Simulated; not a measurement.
# Neighbours in PbF₂, shell by shell

Fluorocronite (PbF₂), cubic, space group Fm3̄m (No. 225), with a = 5.899 Å. The picture shows the structure after relaxing cell and atoms with PBEsol.

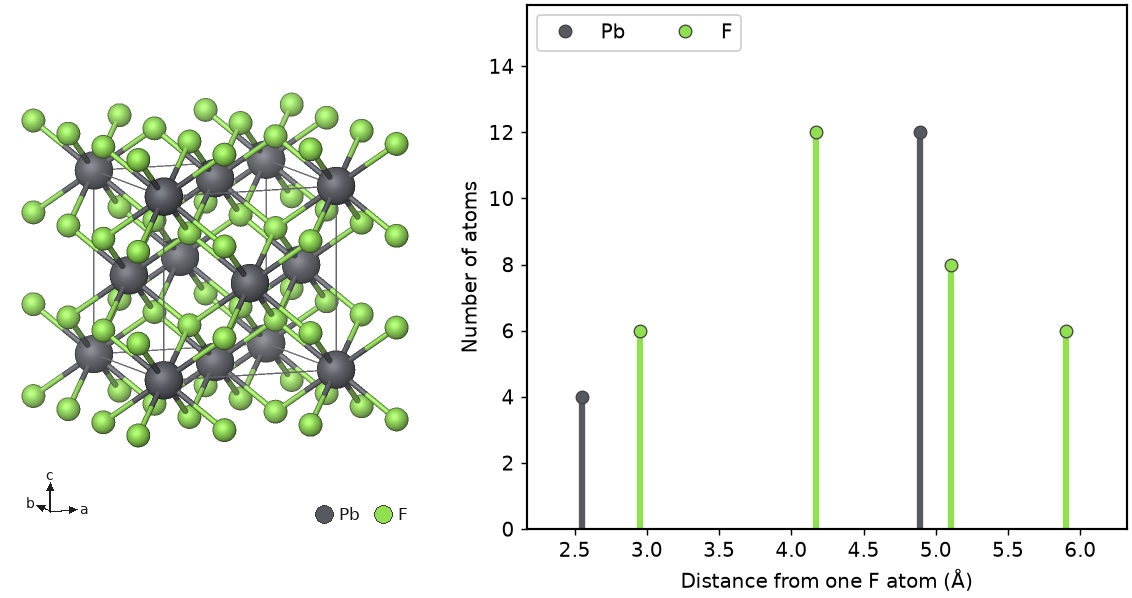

Counting outward from one F, the atoms come in shells: 4 Pb at 2.55 Å, 6 F at 2.95 Å, 12 F at 4.17 Å and 12 Pb at 4.89 Å. A pair distribution function has its peaks at these distances, each broadened by the atoms' motion. The nearest other F atoms lie 2.95 Å away, 1.15 times as far as the first shell.

```
distance (Å)  element  atoms
       2.554       Pb      4
       2.949        F      6
       4.171        F     12
       4.891       Pb     12
       5.108        F      8
       5.899        F      6
```

Run time: 2.1 s on 4 threads of Arm Neoverse V2, shared host (cell relaxation, PBEsol, PbF2, 3 atoms, k-mesh 6×6×6, cutoff 420 eV).
